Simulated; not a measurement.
# Run report: CoO, field-gradient calculation

- system: CoO (C2/m, 2 atoms in the cell)
- method: DFT, PBE, PAW with the program's default frozen-core files, scalar-relativistic, spin-polarised

The structure derives from an entry of the Crystallography Open Database. It belongs to a series of runs on one base structure; here: equal xy, yz and zx shear strains of +3 %, PAW files. Figures and captions count atoms from 1; the log counts them from 0 in places.

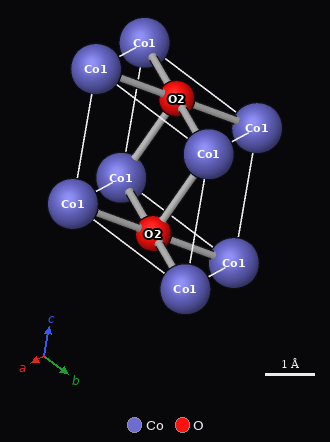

Figure 1. The structure (ball-and-stick view of the cell of the calculation, seen slightly off an axis; atoms are numbered from 1 in the order of the input). Near neighbours in the crystal (not all of them lie inside the picture): Co has 6 O at 2.10 to 2.17 Å; O has 6 Co at 2.10 to 2.17 Å.

## Input file
```yaml
crystal:
  lattice:
    - [-1.4537714013, 1.5169888999, 2.1072499549]
    - [1.5169888999, -1.4537714013, 2.1072499549]
    - [1.4990114059, 1.4990114059, -2.0620099503]
  atoms:
    - { symbol: Co, position: [0.0, 0.0, 0.0], spin: 2.0 }
    - { symbol: O, position: [0.5, 0.5, 0.0] }
magnetization:
  spin_polarized: true
kpoints:
  mp_grid: { grid: [13, 13, 15] }
scf:
  occupations: { method: fermi_dirac, width: 0.03 }
hamiltonian:
  xc: pbe
  pseudopotentials: { kind: paw }
output:
  forces: true
  stress: true
  eigenvalues: true
  efg: { contact_densities: true }
  write_density: true
  write_potential: true
  elf: true
  volumetric_format: npy
```

Command:
```bash
dft run input.yaml --threads 1 --pin off --max-ram 3072MiB --backend cpu --events-out ev --progress --plain --runs-dir out
```

## Output
```
Engine: dft, x86_64-unknown-linux-gnu
Pseudopotentials: kind: paw
Pseudopotential: Co, paw, valence charge 17, recommended cutoff 420 eV (normal), Co.paw
Pseudopotential: O, paw, valence charge 6, recommended cutoff 420 eV (normal), O.paw
Functional definition: PBE
  parameter kappa = 0.804
  parameter beta = 0.06672455060314922
  exchange = pbe_x(kappa = kappa, mu = beta*pi^2/3)
  correlation = pbe_c(beta = beta)
Crystal: 2 atoms, lattice volume = 19.155 Å³
Basis set: ecut = 420 eV, 359 PW (Γ), exchange–correlation on 40×40×40 points (8 copies of the dense FFT grid, shifted against one another)
Bands: 17, of which v1, the nominal top of the filled ones, is band 12 counted from 1 (11 counted from 0)
Symmetry: 4 space group operations
Space group: C2/m (ITA 12), of the structure as read, at distance tolerance 2.7e-5 Å
Magnetic group: BNS 12.58 (UNI 65), of the structure as read, at distance tolerance 2.7e-5 Å
k-points: 686 of 2535
Non-local potential: Co, projectors of the file, l = 0: 3, l = 1: 2, l = 2: 3, l = 3: 1
Non-local potential: O, projectors of the file, l = 0: 2, l = 1: 2, l = 2: 1
PAW form: soft (Blöchl's): semilocal exchange-correlation on the pseudo side does not see the compensation charge
PAW one-centre angular grid: Co, 590 points (default); XC on 64 Gauss nodes
PAW one-centre angular grid: O, 110 points (default); XC on 64 Gauss nodes
Initial density: superposition of atomic densities (chi_scale 0.1, normalization cell, long waves kept (reshape's long-wave potential 0.00 eV rms))
Starting moments: Σ|m| = 2 μB on 1 of 2 sites
Initial wavefunctions: pseudopotential atomic-orbital guess
Functional: x = pbe(κ = 0.804, μ = 0.2195149727645171), c = pbe(β = 0.06672455060314922)
SCF iter   1: F=—  HF=-5691.084530 eV  |F-HF|=—  |Δ(HF+E_count)|=         —  Δρ=1.11e-1 (↑1.11e-1 ↓1.03e-1)  dr2=6.13e0  dr2_m=1.12e-1  M=2.046 μB ∫|m|=2.046 μB  β_m=0.30  ethr=3.10e-3  ⟨swp⟩=5.0  Hψ=103492  notcnv=0
Mixer restart at iter 1: flushing history
preconditioner: auto → none  [metal: Δε(μ)=0.001 eV  Ē_g=13.154 eV  σ=0.030 eV  W_gap=0.01  n_scr=8 (ndim 8)  ℏωp=32.9 eV  f_vac=0.000  D(μ)=5.71/eV (n_scr^D=132)  sad-step TF]
SCF iter   2: F=—  HF=-5691.818479 eV  |F-HF|=—  |Δ(HF+E_count)|=   7.34e-1  Δρ=8.72e-2 (↑8.72e-2 ↓6.46e-2)  dr2=5.46e-1  dr2_m=8.57e-1  M=2.628 μB ∫|m|=2.629 μB  β_m=0.37  ethr=3.10e-3  ⟨swp⟩=3.0  Hψ=58608  notcnv=0  defer=628
SCF iter   3: F=—  HF=-5692.128702 eV  |F-HF|=—  |Δ(HF+E_count)|=   3.10e-1  Δρ=8.93e-2 (↑6.60e-2 ↓8.93e-2)  dr2=1.63e-1  dr2_m=9.83e-1  M=2.948 μB ∫|m|=2.951 μB  β_m=0.25  ethr=2.37e-3  ⟨swp⟩=2.0  Hψ=40425  notcnv=0  defer=675
SCF iter   4: F=—  HF=-5691.822523 eV  |F-HF|=—  |Δ(HF+E_count)|=         —  Δρ=3.02e-2 (↑2.75e-2 ↓3.02e-2)  dr2=2.73e-1  dr2_m=6.38e-2  M=2.653 μB ∫|m|=2.658 μB  β_m=0.68  ethr=7.10e-4  ⟨swp⟩=2.3  Hψ=47046  notcnv=0  defer=740
Mixer restart at iter 4: flushing history
SCF iter   5: F=—  HF=-5692.069109 eV  |F-HF|=—  |Δ(HF+E_count)|=   2.47e-1  Δρ=6.30e-2 (↑3.09e-2 ↓6.30e-2)  dr2=6.18e-1  dr2_m=2.23e-1  M=2.964 μB ∫|m|=2.975 μB  β_m=0.39  ethr=7.10e-4  ⟨swp⟩=3.1  Hψ=53811  notcnv=0  defer=742  recentre
SCF iter   6: F=—  HF=-5691.990894 eV  |F-HF|=—  |Δ(HF+E_count)|=   7.82e-2  Δρ=2.21e-2 (↑2.21e-2 ↓1.73e-2)  dr2=4.20e-2  dr2_m=5.40e-2  M=2.789 μB ∫|m|=2.797 μB  β_m=0.30  ethr=7.10e-4  ⟨swp⟩=3.5  Hψ=56177  notcnv=0  defer=771
SCF iter   7: F=—  HF=-5692.082758 eV  |F-HF|=—  |Δ(HF+E_count)|=   9.19e-2  Δρ=1.83e-2 (↑8.00e-3 ↓1.83e-2)  dr2=8.46e-3  dr2_m=2.82e-2  M=2.878 μB ∫|m|=2.889 μB  β_m=0.53  ethr=1.82e-4  ⟨swp⟩=2.6  Hψ=50557  notcnv=0  defer=773
SCF iter   8: F=—  HF=-5692.102723 eV  |F-HF|=—  |Δ(HF+E_count)|=   2.00e-2  Δρ=4.96e-3 (↑4.27e-3 ↓4.96e-3)  dr2=7.78e-4  dr2_m=3.09e-3  M=2.920 μB ∫|m|=2.937 μB  β_m=0.59  ethr=3.68e-5  ⟨swp⟩=2.5  Hψ=44209  notcnv=0  defer=773
SCF iter   9: F=—  HF=-5692.106950 eV  |F-HF|=—  |Δ(HF+E_count)|=   4.23e-3  Δρ=2.02e-3 (↑1.35e-3 ↓2.02e-3)  dr2=1.48e-4  dr2_m=4.31e-4  M=2.918 μB ∫|m|=2.934 μB  β_m=0.80  ethr=3.38e-6  ⟨swp⟩=2.0  Hψ=41904  notcnv=0  defer=773
SCF iter  10: F=—  HF=-5692.107149 eV  |F-HF|=—  |Δ(HF+E_count)|=   1.99e-4  Δρ=8.84e-4 (↑8.35e-4 ↓8.84e-4)  dr2=1.11e-4  dr2_m=9.11e-5  M=2.922 μB ∫|m|=2.938 μB  β_m=0.84  ethr=6.42e-7  ⟨swp⟩=2.1  Hψ=40559  notcnv=0  defer=773
SCF iter  11: F=—  HF=-5692.107166 eV  |F-HF|=—  |Δ(HF+E_count)|=   1.71e-5  Δρ=5.20e-4 (↑3.73e-4 ↓5.20e-4)  dr2=1.91e-5  dr2_m=2.69e-5  M=2.923 μB ∫|m|=2.939 μB  β_m=0.92  ethr=4.85e-7  ⟨swp⟩=1.7  Hψ=31649  notcnv=0  defer=773
SCF iter  12: F=—  HF=-5692.107290 eV  |F-HF|=—  |Δ(HF+E_count)|=   1.24e-4  Δρ=3.19e-4 (↑2.32e-4 ↓3.19e-4)  dr2=2.98e-6  dr2_m=1.21e-5  M=2.923 μB ∫|m|=2.939 μB  β_m=0.96  ethr=8.31e-8  ⟨swp⟩=2.3  Hψ=39340  notcnv=0  defer=773
SCF iter  13: F=—  HF=-5692.107294 eV  |F-HF|=—  |Δ(HF+E_count)|=         —  Δρ=1.15e-4 (↑2.99e-5 ↓1.15e-4)  dr2=6.74e-7  dr2_m=7.49e-7  M=2.924 μB ∫|m|=2.940 μB  β_m=0.96  ethr=1.29e-8  ⟨swp⟩=2.0  Hψ=39806  notcnv=0  defer=773
Mixer restart at iter 13: flushing history
SCF iter  14: F=—  HF=-5692.107296 eV  |F-HF|=—  |Δ(HF+E_count)|=   1.08e-6  Δρ=1.11e-4 (↑4.29e-5 ↓1.11e-4)  dr2=1.97e-6  dr2_m=3.90e-7  M=2.923 μB ∫|m|=2.939 μB  β_m=0.96  ethr=2.93e-9  ⟨swp⟩=2.0  Hψ=40115  notcnv=0  defer=773
SCF iter  15: F=—  HF=-5692.107297 eV  |F-HF|=—  |Δ(HF+E_count)|=   9.34e-7  Δρ=1.45e-4 (↑7.15e-5 ↓1.45e-4)  dr2=4.95e-6  dr2_m=3.73e-7  M=2.924 μB ∫|m|=2.940 μB  β_m=0.48  ethr=2.93e-9  ⟨swp⟩=2.0  Hψ=40060  notcnv=0  defer=773
SCF iter  16: F=—  HF=-5692.107296 eV  |F-HF|=—  |Δ(HF+E_count)|=   7.76e-7  Δρ=3.26e-5 (↑3.23e-6 ↓3.26e-5)  dr2=3.79e-8  dr2_m=5.22e-8  M=2.924 μB ∫|m|=2.939 μB  β_m=0.74  ethr=2.93e-9  ⟨swp⟩=2.0  Hψ=40356  notcnv=0  defer=773
SCF iter  17: F=—  HF=-5692.107296 eV  |F-HF|=—  |Δ(HF+E_count)|=   1.24e-7  Δρ=1.03e-5 (↑1.03e-5 ↓6.61e-6)  dr2=1.67e-8  dr2_m=6.31e-9  M=2.923 μB ∫|m|=2.939 μB  β_m=0.70  ethr=1.65e-10  ⟨swp⟩=2.0  Hψ=39469  notcnv=0  defer=773
SCF iter  18: F=-5692.107296 eV  HF=-5692.107296 eV  |F-HF|=6.77e-10  |Δ(HF+E_count)|=  3.71e-10  Δρ=4.62e-6 (↑1.67e-6 ↓4.62e-6)  dr2=1.90e-9  dr2_m=1.03e-9  M=2.924 μB ∫|m|=2.939 μB  ethr=7.26e-11  ⟨swp⟩=7.3  Hψ=137548  notcnv=0
SCF 1 converged in 18 iterations: F = -5692.107296 eV  dr2 = 1.90e-9
  greatest PAW one-centre occupation: 1.004 electrons in one spin orbital (limit 2), on the Co atom at site 0 (counted from 0), in its partial waves of l = 1
```

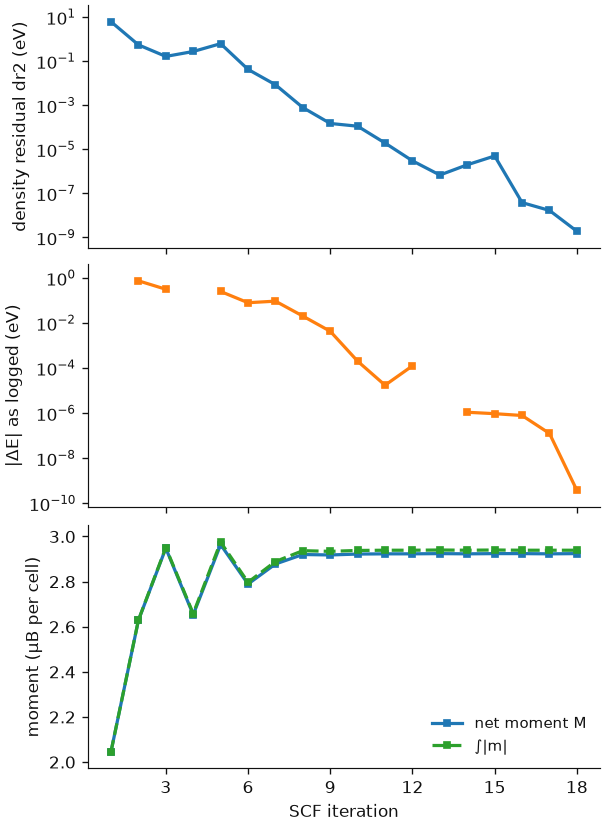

Figure 2. Convergence of the self-consistent field: density residual dr2, size of the energy change and magnetic moment against the SCF iteration. The residual falls unevenly and jumps up by a factor of two or more 3 times on the way down. The net moment goes from 2.0 to 2.9 μB per cell.

```
SCF converged after 18 iterations
Magnetization: 2.9235 μB (12.9618 up, 10.0382 down)
Absolute magnetization: 2.9394 μB (∫|ρ↑−ρ↓|, with the PAW one-centre terms)
Spin contamination: 0.0079 ħ² per cell (⟨S²⟩ above its minimum at these occupations)
Per-site moments (μB) at R_I (Å): [(2.4771350337867917, 0.8665159611315532), (0.32015080871687635, 0.8665159611315532)]
Free energy (F): -5692.107296 eV
Harris-Foulkes:  -5692.107296 eV  (|F-HF|=6.77e-10)
Internal energy: -5692.096106 eV  (E = F + TS)
E sigma→0 (E₀):  -5692.101701 eV
Entropy (-TS):   -0.011190 eV (-5.595 meV/atom)
Fermi energy:    14.068323 eV
--- Per-component energies (eV) ---
  E_band       = -301.944778
  E_kinetic    = 617.848176
  E_local      = -3421.314677  (includes V_loc(G=0)·N_el)
  E_nonlocal   = 514.175121
  E_hartree    = 1405.100688
  E_xc         = -228.736542
  E_vxc        = -293.969487  (∫ρ·V_xc dr)
  E_paw        = -1676.950427  (= ΣΔE_a)
  E_vpaw       = -528.887434  (= ΣTr[D̂ρ^β])
  E_aug_tail   = 0.002431  (compensation charges beyond the density's cutoff)
  E_ewald      = -2902.220876
  E_smearing   = -0.011190  (= −TS)
  E_closure    = 0.000000  (closes the sum)
  Σ components = -5692.107296   (vs F -5692.107296, Δ=0.00e0)
--- Forces (eV/Å), atoms counted from 1 ---
  atom   1  Co    -0.00000000     0.00000000    -0.00000000
  atom   2  O      0.00000000     0.00000000     0.00000000
  max |Σ_I F_I| component: 4.73e-30 eV/Å
--- Stress (GPa, compression-positive) ---
        0.087557      -0.633731       0.418376
       -0.633731       0.087557       0.418376
        0.418418       0.418418       0.091528
  P = ⅓ Tr σ = 0.0889 GPa (0.889 kbar)
--- PAW observables at the nuclei: V_zz in 10²¹ V/m², potentials from the cell's mean, atoms counted from 1 ---
  atom   1  Co V_zz =    -1.462430   η = 0.5077   by run symmetry: allowed
            electrostatic potential = -3387.692979 V   contact ρ = 114672.834991 e/Å³   contact ρ_s (e/Å³): all electrons -1.612616, valence +4.918460
  atom   2  O  V_zz =    -0.828400   η = 0.4781   by run symmetry: allowed
            electrostatic potential = -627.416813 V   contact ρ = 2157.656280 e/Å³   contact ρ_s (e/Å³): all electrons +2.813500, valence +3.251492
--- Band table (eV; the first three rows and the last of 1372) ---
  k-point 0 ↑: bands = ["-82.8270", "-46.1645", "-46.1407", "-45.9656", "-6.2756", "10.7211", "10.7316", "10.7479", "10.7598", "10.8139", "11.0073", "11.0490", "11.1011", "15.0288", "30.8062", "31.5587", "32.1978"]
  k-point 1 ↑: bands = ["-82.8268", "-46.1651", "-46.1413", "-45.9672", "-6.2170", "9.7681", "10.4909", "10.5418", "10.7555", "10.7754", "11.3374", "11.3642", "11.6372", "15.4416", "29.7423", "31.7175", "31.7202"]
  k-point 2 ↑: bands = ["-82.8262", "-46.1666", "-46.1429", "-45.9717", "-6.0527", "8.7295", "10.1735", "10.2073", "10.6512", "10.8129", "11.6942", "11.7063", "12.0551", "16.4894", "28.5726", "30.3644", "30.9749"]
  k-point 685 ↓: bands = ["-79.7608", "-43.1658", "-43.1353", "-43.0652", "-4.3847", "7.5906", "9.7980", "10.1117", "11.9816", "14.1291", "14.2586", "14.7817", "15.0882", "20.9314", "24.3673", "26.0742", "30.1858"]
```

## File rho_z.tsv
```
# z_ang	rho[e/angstrom^3]	rho_spin[e/angstrom^3]
# format = dft-planar-average/11
# lattice	-1.453771401	1.516988900	2.107249955
# lattice	1.516988900	-1.453771401	2.107249955
# lattice	1.499011406	1.499011406	-2.062009950
# sites	2
# site	27	0.000000000	0.000000000	0.000000000
# site	8	0.031608749	0.031608749	2.107249955
0.000000	3.266685e0	5.164088e-1
0.147868	3.026515e0	4.551557e-1
0.295736	2.428967e0	3.212098e-1
0.443603	1.733766e0	1.982593e-1
0.591471	1.144797e0	1.195058e-1
0.739339	7.312590e-1	7.456884e-2
0.887207	4.716679e-1	4.686702e-2
1.035075	3.190246e-1	2.739022e-2
1.182942	2.343621e-1	1.446991e-2
1.330810	1.930024e-1	7.730255e-3
1.478678	1.808589e-1	5.695026e-3
1.626546	1.930024e-1	7.730255e-3
1.774414	2.343621e-1	1.446991e-2
1.922282	3.190246e-1	2.739022e-2
2.070149	4.716679e-1	4.686702e-2
2.218017	7.312590e-1	7.456884e-2
2.365885	1.144797e0	1.195058e-1
2.513753	1.733766e0	1.982593e-1
2.661621	2.428967e0	3.212098e-1
2.809488	3.026515e0	4.551557e-1
```

## File v_z.tsv
```
# z_ang	v_es[eV]	v_tot_up[eV]	v_tot_dn[eV]
# format = dft-planar-average/11
# xc	pbe
# density_cutoff_ev	1680
# datasets	Co=:simpson_from_first_knot:soft	O=:simpson_from_first_knot:soft
# lattice	-1.453771401	1.516988900	2.107249955
# lattice	1.516988900	-1.453771401	2.107249955
# lattice	1.499011406	1.499011406	-2.062009950
# sites	2
# site	27	0.000000000	0.000000000	0.000000000
# site	8	0.031608749	0.031608749	2.107249955
0.000000	-5.087081e0	-2.142476e1	-2.067363e1
0.147868	-4.490924e0	-2.064883e1	-1.997870e1
0.295736	-2.790321e0	-1.838881e1	-1.782605e1
0.443603	-2.410114e-1	-1.498523e1	-1.454282e1
0.591471	2.878233e0	-1.081857e1	-1.049891e1
0.739339	6.318487e0	-6.174286e0	-5.838044e0
0.887207	9.611466e0	-1.674035e0	-1.378876e0
1.035075	1.203878e1	1.891085e0	2.121801e0
1.182942	1.348484e1	4.270485e0	4.518065e0
1.330810	1.427068e1	5.456887e0	5.407411e0
1.478678	1.449968e1	5.714869e0	5.373474e0
1.626546	1.427068e1	5.456887e0	5.407411e0
1.774414	1.348484e1	4.270485e0	4.518065e0
1.922282	1.203878e1	1.891085e0	2.121801e0
2.070149	9.611466e0	-1.674035e0	-1.378876e0
2.218017	6.318487e0	-6.174286e0	-5.838044e0
2.365885	2.878233e0	-1.081857e1	-1.049891e1
2.513753	-2.410114e-1	-1.498523e1	-1.454282e1
2.661621	-2.790321e0	-1.838881e1	-1.782605e1
2.809488	-4.490924e0	-2.064883e1	-1.997870e1
```

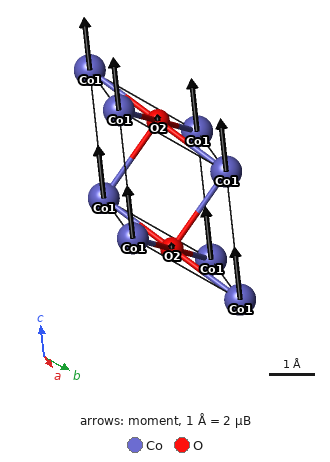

Figure 3. Magnetic moments of the sites as black arrows (ball-and-stick view of the cell of the calculation, seen slightly off an axis; atoms are numbered from 1 in the order of the input); small moments hardly show. The run is collinear, so the axis drawn is arbitrary. Site moments: Co1 (2.48 μB); O2 (0.32 μB). They are counted near the atoms and needn't add up to the moment of the cell.

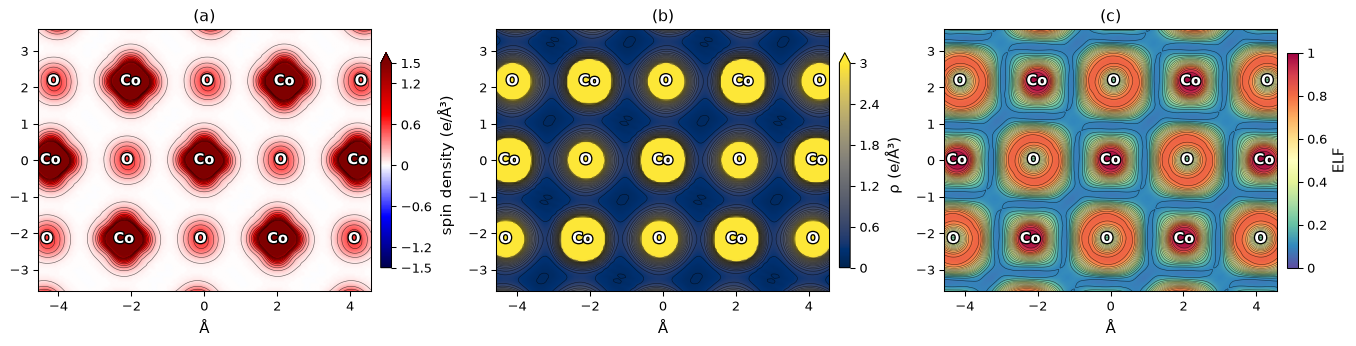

Figure 4. (a) spin density (up minus down); (b) valence charge density (pseudo); (c) electron localisation function on the (010) plane of the conventional cell. Co–O (2.11 Å): the density is about 0.44 e/Å³ at the midpoint; the ELF is about 0.15 at the midpoint (no shared pair; the contact is polar). Co–O (2.17 Å): ρ is about 0.38 e/Å³ halfway; the ELF is about 0.15 at the midpoint (no shared pair; the contact is polar). Away from the nuclei the density in this plane falls to 0.13 e/Å³ at its lowest. The strong features right at Co lie inside the PAW spheres (semicore, d or f shells) and say nothing about bonding. The cell of the calculation (2 atoms) carries 2.9 μB net. In a PAW calculation such maps are meaningful between the atoms, not at the nuclei.

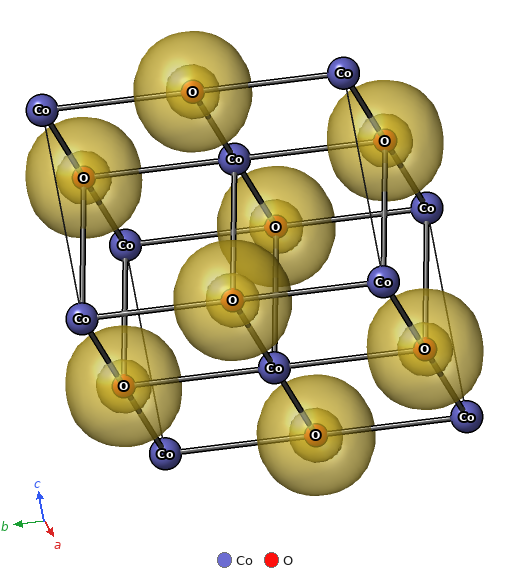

Figure 5. Isosurface of the electron localisation function at 0.7 (yellow), seen at an oblique angle. Only the valence region is drawn (cores and ρ < 0.01 e/Å³ removed). Sticks mark near contacts. The outline is the cell set on symmetry axes. Values along the shortest contacts: Co–O (2.10 Å): the ELF is about 0.15 at the midpoint (a polar contact without a shared pair, in a metal). Co–O (2.17 Å): the ELF is about 0.15 at the midpoint (no shared pair; the contact is polar).

## Summary

| quantity | value |
| --- | --- |
| outcome | converged |
| space group (tolerance 0.01 Å) | C2/m (12) |
| electrons treated | 23 |
| free energy | −5692.1073 eV |
| Fermi energy | 14.068 eV |
| net moment of the cell | 2.92 μB |
| integrated absolute moment | 2.94 μB |
| pressure | 0.09 GPa |
| field gradient V_zz (10²¹ V/m²) | Co −1.46, O −0.83 |
| largest force (length of the vector) | under 0.001 eV/Å |
| hardware | 1 thread of Intel Xeon @ 2.90GHz (Ice Lake), 64 GiB of memory available, shared host |
| wall time | 58 s |
| peak memory | 0.69 GiB |
